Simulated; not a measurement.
## LiTaO3 (R3c): spin-orbit coupling beyond the local functionals

Wanted: gaps of LiTaO3 (R3c) with and without spin-orbit coupling, with cost.

Method: density functionals with and without spin-orbit coupling, plane waves, PAW.

## 1. The structure

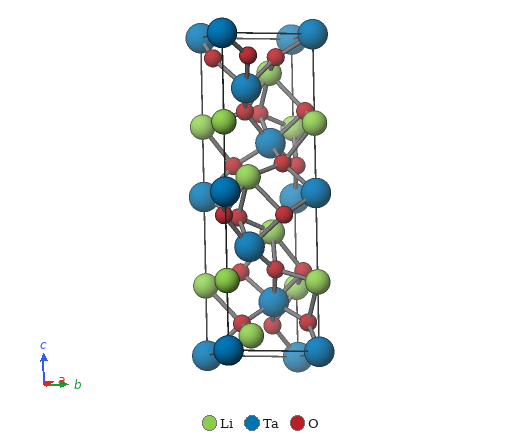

The cell as given, slightly off an axis (lithium green, tantalum blue, oxygen red). This picture shows the conventional cell, with its axes. Bonds to atoms that aren't drawn are left out. Some periodic images of atoms are drawn too.

The cell and positions come from the Crystallography Open Database and are kept as given unless a step says otherwise. Spin-orbit coupling is left out unless a step names it. The default PAW set here is soft_2. Its files were made with PBE.

## 2. HSE06, 4×4×4 mesh

This step: DFT, HSE06, plane waves, PAW.

File input.yaml:

```yaml
crystal:
  lattice:
    - [2.577, 1.4878316437, 4.5943333333]
    - [-2.577, 1.4878316437, 4.5943333333]
    - [0.0, -2.9756632874, 4.5943333333]
  atoms:
    - { symbol: Li, position: [0.2808, 0.2808, 0.2808] }
    - { symbol: Li, position: [0.7808, 0.7808, 0.7808] }
    - { symbol: Ta, position: [0.0009, 0.0009, 0.0009] }
    - { symbol: Ta, position: [0.5009, 0.5009, 0.5009] }
    - { symbol: O, position: [0.11927, 0.3637, 0.72643] }
    - { symbol: O, position: [0.72643, 0.11927, 0.3637] }
    - { symbol: O, position: [0.3637, 0.72643, 0.11927] }
    - { symbol: O, position: [0.22643, 0.8637, 0.61927] }
    - { symbol: O, position: [0.8637, 0.61927, 0.22643] }
    - { symbol: O, position: [0.61927, 0.22643, 0.8637] }
kpoints:
  mp_grid: { grid: [4, 4, 4] }
  band_path:
    path:
      - [0.0, 0.0, 0.0]
      - [-0.5, -0.5, -0.5]
      - [-0.5, -0.23658182, -0.76341818]
      - [-0.23658182, 0.23658182, -0.5]
      - [0.0, 0.0, -0.5]
      - [0.0, 0.36829091, -0.36829091]
      - [-0.36829091, 0.0, -0.63170909]
      - [-0.5, 0.0, -0.5]
      - [-0.15, -0.15, -0.15]
    npoints: 1
hamiltonian:
  xc: hse06
scf:
  occupations: { method: fixed }
  n_extra_bands: 7
output:
  eigenvalues: true
```

Started as:

```bash
dft run input.yaml --threads 3 --pin off --max-ram 92160MiB --backend cuda --events-out ev --progress --plain --runs-dir out --devices 1 --max-vram 13GiB
```

Numbers of over 12 decimals in the logs are rounded to 6 here.

Output:

```text
scf.n_extra_bands = 7 over 34 filled bands (N_el = 68.0): the run solves 41 bands
GPUs: using 1 of 1 available (devices: 1).
Engine: dft, x86_64-unknown-linux-gnu
Pseudopotentials: kind: paw
Pseudopotential: Li, paw, valence charge 3, recommended cutoff 420 eV (normal), Li.paw
Pseudopotential: Ta, paw, valence charge 13, recommended cutoff 420 eV (normal), Ta.paw
Pseudopotential: O, paw, valence charge 6, recommended cutoff 420 eV (normal), O.paw
Functional definition: HSE06
  parameter a = 0.25
  parameter omega = 0.11/bohr
  exchange = pbe_x - a*pbe_x_sr(omega) + a*exact_x_sr(omega)
  correlation = pbe_c
davidson cushion auto → on  (no smearing: the cushion is to keep the highest requested band from converging to the state above it; pin scf.eigensolver.cushion to override)
device memory: the entry about to start is reckoned to put 2.3 GiB on a device that reports 46.3 GiB free (of which the cap on the GPU budget leaves the run 13.0 GiB)
GPU FFT provider: cuFFT
GPU libraries: cuBLAS 13.8.2, cuFFT 12.4.0, cuSOLVER 12.3.4
Crystal: 10 atoms, lattice volume = 105.692 Å³
Basis set: ecut = 420 eV, 2079 PW (Γ)
Bands: 41, of which v1, the nominal top of the filled ones, is band 34 counted from 1 (33 counted from 0)
Symmetry: 6 space group operations
Space group: R3c (ITA 161), of the structure as read, at distance tolerance 4.7e-5 Å
k-points: 13 of 64 (time reversal used)
Non-local potential: Li, projectors of the file, l = 0: 3, l = 1: 2, l = 2: 1
Non-local potential: Ta, projectors of the file, l = 0: 3, l = 1: 2, l = 2: 2, l = 3: 1
Non-local potential: O, projectors of the file, l = 0: 2, l = 1: 2, l = 2: 1
PAW form: soft (Blöchl's): semilocal exchange-correlation on the pseudo side does not see the compensation charge
PAW frozen core: Ta, regenerated for the run's functional, and the local potential with it (the file was generated under x = pbe(κ = 0.804, μ = 0.219515), c = pbe(β = 0.066725))
PAW frozen core: O, regenerated for the run's functional, and the local potential with it (the file was generated under x = pbe(κ = 0.804, μ = 0.219515), c = pbe(β = 0.066725))
PAW one-centre angular grid: Li, 110 points (default); XC on 96 Gauss nodes
PAW one-centre angular grid: Ta, 590 points (default); XC on 64 Gauss nodes
PAW one-centre angular grid: O, 110 points (default); XC on 96 Gauss nodes
Initial density: superposition of atomic densities (neutral atoms: chi_scale 0, normalization atom), corrected by the library's trained network
Initial wavefunctions: pseudopotential atomic-orbital guess
GPU buffer pool allocated for 64000 grid points (all kernels)
GPU transforms: local potential and band sums: pruned to the plane-wave sphere, on 40×40×40
[...]
Frozen-core exchange: fock
SCF iter   1: F=—  HF=-23691.021073 eV  |F-HF|=—  |Δ(HF+E_count)|=         —  Δρ=4.21e-5  dr2=8.27e-7  ethr=5.49e-7  ⟨swp⟩=3.2  Hψ=1207  notcnv=0
preconditioner: auto → none  [insulator: Δε(μ)=5.433 eV  Ē_g=13.538 eV  n_scr=26 (ndim 8)  ℏωp=25.0 eV  f_vac=0.021]
SCF iter   2: F=—  HF=-23691.021076 eV  |F-HF|=—  |Δ(HF+E_count)|=   2.49e-6  Δρ=3.04e-5  dr2=6.43e-7  ethr=8.89e-10  ⟨swp⟩=5.5  Hψ=2222  notcnv=0  defer=4
iter 3 solved again at ethr=4.94e-11 eV; its pass at ethr=8.89e-10 eV (dr2=3.36e-8 eV) is discarded
SCF iter   3: F=-23691.021075 eV  HF=-23691.021075 eV  |F-HF|=1.38e-8  |Δ(HF+E_count)|=   2.04e-7  Δρ=1.07e-5  dr2=3.89e-8  ethr=4.94e-11  ⟨swp⟩=2.6  Hψ=2475  notcnv=0
SCF 3 converged in 3 iterations: F = -23691.021075 eV  dr2 = 3.89e-8
hybrid outer 2: dexx = +1.805e-6 eV, tail = 1.04e-7 eV, Δε = 2.55e-3 eV (about 1.17e-4 eV left of the loop's levels)
device memory: the entry about to start is reckoned to put 0.9 GiB on a device that reports 48.2 GiB free (of which the cap on the GPU budget leaves the run 13.0 GiB)
NSCF: frozen V_eff on 9 k-points
hybrid SCF converged: 2 outer / 9 inner (+3 warm-up), last move |dexx| = 1.81e-6 eV, tail = 1.04e-7 eV
Stability not checked: this state was not tested for a lower state beside it, because the functional holds exact exchange (a hybrid, or Hartree-Fock), whose exchange loop this test does not read (fock_operator; see scf.lower_state_search)
Free energy (F): -23691.021076 eV
Frozen-core exchange: fock
Harris-Foulkes:  -23691.021076 eV  (|F-HF|=1.38e-8)
Internal energy: -23691.021076 eV  (E = F + TS)
E sigma→0 (E₀):  -23691.021076 eV
Fermi energy:    6.559922 eV
--- Per-component energies (eV) ---
  E_band       = -733.282971
  E_kinetic    = 1827.924401
  E_local      = -3980.397239  (includes V_loc(G=0)·N_el)
  E_nonlocal   = 247.004042
  E_hartree    = 1392.047594
  E_xc         = -721.340915
  E_vxc        = -795.960641  (∫ρ·V_xc dr)
  E_exx        = -212.155458  (= α·E_x^exact, valence–valence)
  E_paw        = -17752.827683  (= ΣΔE_a)
  E_vpaw       = -391.650931  (= ΣTr[D̂ρ^β])
  E_aug_tail   = 0.015068  (compensation charges beyond the density's cutoff)
  E_ewald      = -4484.424955
  E_core_change = -6.865931  (= ΣΔE_core)
  E_smearing   = -0.000000  (= −TS)
  E_closure    = -0.000000  (closes the sum)
  Σ components = -23691.021076   (vs F -23691.021076, Δ=-3.64e-12)
--- Band table (eV; the first three rows and the last of 13) ---
  k-point 0: bands = [... 30 lower, 6.0423, 6.2149, 6.5599, 6.5599, 11.9934, 11.9934, 12.3469, 14.1934, ... 3 higher]
  k-point 1: bands = [... 30 lower, 6.1349, 6.1979, 6.3775, 6.4946, 12.2718, 12.3235, 12.7529, 14.1094, ... 3 higher]
  k-point 2: bands = [... 30 lower, 6.1943, 6.1943, 6.3135, 6.3135, 12.8293, 12.8293, 13.5555, 13.5555, ... 3 higher]
  k-point 12: bands = [... 30 lower, 6.2519, 6.2519, 6.2519, 6.2519, 13.4647, 13.4647, 13.7784, 13.7784, ... 3 higher]
```

It took 41 s on 1 × NVIDIA H100 80GB HBM3 (shared by 6 runs) with 3 threads of AMD EPYC 7R13 (Zen 3), shared host; peak memory 1.4 GiB; 74 s of CPU time.

This step gave:

```
gap                     : 5.414 eV
valence top at          : k = (-0.150, -0.150, -0.150)
conduction bottom at    : Γ
least direct gap        : 5.433 eV
exact-exchange fraction : 0.25
```

The gap is indirect, with the least direct gap 0.020 eV higher.

## 3. HSE06+SOC, 4×4×4 mesh

The many-body steps leave out spin-orbit coupling, so its effect is taken from a two-component run, with twice the bands.

This step: DFT, HSE06 with spin-orbit coupling, plane waves, PAW.

Changes to input.yaml since step 2:

```diff
@@ -34,3 +34,6 @@
   occupations: { method: fixed }
-  n_extra_bands: 7
+  n_extra_bands: 14
+magnetization:
+  noncollinear: true
+  spin_orbit: true
 output:
```

Output:

```text
[...]
GPUs: using 1 of 1 available (devices: 1).
[...]
non-collinear run that drives no moment, with spin-orbit: no starting moment large enough to seed its density (crystal.atoms[].spin), no starting occupations that ask for one, no magnetisation constraint and no magnetic field, so the semilocal B_xc is pinned to zero
[...]
GPU FFT provider: cuFFT
GPU libraries: cuBLAS 13.8.2, cuFFT 12.4.0, cuSOLVER 12.3.4
Crystal: 10 atoms, lattice volume = 105.692 Å³
Basis set: ecut = 420 eV, 2079 PW (Γ)
Bands: 82, of which v1, the nominal top of the filled ones, is band 68 counted from 1 (67 counted from 0)
Symmetry: 6 space group operations + 6 with time reversal
[...]
k-points: 13 of 64 (time reversal used)
Projection manifold: j_resolved (fully-relativistic pseudo-atomic orbitals)
[...]
GPU buffer pool allocated for 64000 grid points (all kernels)
[...]
SCF iter   1: F=—  HF=-23736.560796 eV  |F-HF|=—  |Δ(HF+E_count)|=         —  Δρ=7.10e-2  dr2=4.57e0  dr2_m=0.00e0 (ungated)  ethr=1.00e-1  |M|=0.00e0 ∫|m|=0.00e0 μB  |m|>n=0.0e0 m-floor=0.0e0 τ_xc=0.0e0  β_m=0.30  ⟨swp⟩=3.5  Hψ=3988  notcnv=0
[...]
SCF iter   5: F=-23735.812609 eV  HF=-23735.812797 eV  |F-HF|=1.89e-4  |Δ(HF+E_count)|=   2.67e-3  Δρ=7.00e-4  dr2=4.16e-4  dr2_m=0.00e0 (ungated)  ethr=1.21e-5  |M|=0.00e0 ∫|m|=0.00e0 μB  |m|>n=0.0e0 m-floor=0.0e0 τ_xc=0.0e0  ⟨swp⟩=3.9  Hψ=3026  notcnv=0
SCF 1 stopped early in 5 iterations: F = -23735.812609 eV  dr2 = 4.16e-4
[...]
GPU FFT provider: cuFFT
GPU libraries: cuBLAS 13.8.2, cuFFT 12.4.0, cuSOLVER 12.3.4
Projection manifold: j_resolved (fully-relativistic pseudo-atomic orbitals)
[...]
GPU buffer pool allocated for 64000 grid points (all kernels)
[...]
Frozen-core exchange: fock
SCF iter   1: F=—  HF=-23701.059826 eV  |F-HF|=—  |Δ(HF+E_count)|=         —  Δρ=1.32e-2  dr2=2.98e-1  dr2_m=0.00e0 (ungated)  ethr=6.11e-6  |M|=0.00e0 ∫|m|=0.00e0 μB  |m|>n=0.0e0 m-floor=0.0e0 τ_xc=0.0e0  β_m=0.30  ⟨swp⟩=6.5  Hψ=5224  notcnv=0
[...]
SCF iter   5: F=-23700.995434 eV  HF=-23700.995451 eV  |F-HF|=1.70e-5  |Δ(HF+E_count)|=   1.04e-4  Δρ=2.03e-4  dr2=3.23e-5  dr2_m=0.00e0 (ungated)  ethr=3.28e-7  |M|=0.00e0 ∫|m|=0.00e0 μB  |m|>n=0.0e0 m-floor=0.0e0 τ_xc=0.0e0  ⟨swp⟩=3.0  Hψ=2582  notcnv=0
SCF 2 stopped early in 5 iterations: F = -23700.995434 eV  dr2 = 3.23e-5
[...]
hybrid outer 1: dexx = +3.332e-2 eV, tail = 1.17e-4 eV
GPU FFT provider: cuFFT
GPU libraries: cuBLAS 13.8.2, cuFFT 12.4.0, cuSOLVER 12.3.4
Projection manifold: j_resolved (fully-relativistic pseudo-atomic orbitals)
GPU buffer pool allocated for 64000 grid points (all kernels)
[...]
Frozen-core exchange: fock
SCF iter   1: F=—  HF=-23700.995001 eV  |F-HF|=—  |Δ(HF+E_count)|=         —  Δρ=7.91e-5  dr2=4.85e-6  dr2_m=0.00e0 (ungated)  ethr=8.57e-7  |M|=0.00e0 ∫|m|=0.00e0 μB  |m|>n=0.0e0 m-floor=0.0e0 τ_xc=0.0e0  β_m=0.30  ⟨swp⟩=3.6  Hψ=2401  notcnv=0
[...]
SCF iter   5: F=-23700.995002 eV  HF=-23700.995002 eV  |F-HF|=5.01e-8  |Δ(HF+E_count)|=   8.44e-8  Δρ=9.25e-6  dr2=5.54e-8  dr2_m=0.00e0 (ungated)  ethr=4.65e-10  |M|=0.00e0 ∫|m|=0.00e0 μB  |m|>n=0.0e0 m-floor=0.0e0 τ_xc=0.0e0  ⟨swp⟩=3.0  Hψ=2476  notcnv=0
SCF 3 converged in 5 iterations: F = -23700.995002 eV  dr2 = 5.54e-8
[...]
NSCF: frozen V_eff on 9 k-points
[...]
Magnetization: |M| = 0.0000 μB,  M = (+0.0000, +0.0000, +0.0000) μB
Absolute magnetization: 0.0000 μB (∫|m|)
  site 0: m = (+0.0000, +0.0000, +0.0000) μB, |m| = 0.0000 μB  (R = 0.84 Å)
  site 1: m = (+0.0000, +0.0000, +0.0000) μB, |m| = 0.0000 μB  (R = 0.84 Å)
  site 2: m = (+0.0000, +0.0000, +0.0000) μB, |m| = 0.0000 μB  (R = 0.79 Å)
  site 3: m = (+0.0000, +0.0000, +0.0000) μB, |m| = 0.0000 μB  (R = 0.79 Å)
  site 4: m = (+0.0000, +0.0000, +0.0000) μB, |m| = 0.0000 μB  (R = 0.79 Å)
  site 5: m = (+0.0000, +0.0000, +0.0000) μB, |m| = 0.0000 μB  (R = 0.79 Å)
  site 6: m = (+0.0000, +0.0000, +0.0000) μB, |m| = 0.0000 μB  (R = 0.79 Å)
  site 7: m = (+0.0000, +0.0000, +0.0000) μB, |m| = 0.0000 μB  (R = 0.79 Å)
  site 8: m = (+0.0000, +0.0000, +0.0000) μB, |m| = 0.0000 μB  (R = 0.79 Å)
  site 9: m = (+0.0000, +0.0000, +0.0000) μB, |m| = 0.0000 μB  (R = 0.79 Å)
Free energy (F): -23700.995002 eV
Frozen-core exchange: fock
[...]
Internal energy: -23700.995002 eV  (E = F + TS)
E sigma→0 (E₀):  -23700.995002 eV
Fermi energy:    6.578935 eV
[...]
--- Band table (eV; the first three rows and the last of 13) ---
  k-point 0: bands = [... 64 lower, 6.5458, 6.5458, 6.5789, 6.5789, 11.8988, 11.8988, 12.0065, 12.0065, ... 10 higher]
  k-point 1: bands = [... 64 lower, 6.3765, 6.3778, 6.4911, 6.5045, 12.0984, 12.2081, 12.3778, 12.4426, ... 10 higher]
  k-point 2: bands = [... 64 lower, 6.3121, 6.3121, 6.3274, 6.3274, 12.7450, 12.7450, 12.8474, 12.8474, ... 10 higher]
  k-point 12: bands = [... 64 lower, 6.2713, 6.2713, 6.2810, 6.2810, 13.3974, 13.3974, 13.3974, 13.3974, ... 10 higher]
```

Elapsed: 87 s, on 1 × NVIDIA H100 80GB HBM3 (shared by 6 runs) with 3 threads; peak memory 2.5 GiB; 3.2 min of CPU time.

Numbers from this step:

```
gap                     : 5.293 eV
valence top at          : k = (-0.150, -0.150, -0.150)
conduction bottom at    : Γ
least direct gap        : 5.320 eV
exact-exchange fraction : 0.25
```

The gap stands −0.12 eV against HSE06.

## 4. Together

Times are wall times on 1 × NVIDIA H100 80GB HBM3 (shared by 6 runs) with 3 threads of AMD EPYC 7R13 (Zen 3), shared host, good to a factor of about two.

```csv
level,gap (eV),with coupling (eV),change (eV),time,with coupling
HSE06,5.41,5.29,−0.12,41 s,87 s
```

## 5. Outcome

```json
{"HSE06": "5.41 eV", "HSE06+SOC": "5.29 eV"}
```

**Reading.** Spin-orbit coupling changes the gap by −0.12 eV and the least direct gap by −0.11 eV.

[Paths, hosts, dates, memory and timing lines, banners, echoed tables and standing remarks are left out of the program output.]

[Logs are printed without paths, hosts, clocks, repeated set-up lines and the standing remarks that a program may print on its own settings, such as how far it seeks lower states.]

[Runs of the session that timed out or met a known fault of the program may be left out.]

[Cells called generated may have been cut or substituted from an entry of the Crystallography Open Database or the Materials Project.]

[Hosts, paths, dates, database ids (printed as entryN), source tags and the programs' standing remarks are cut or masked in the printed files.]
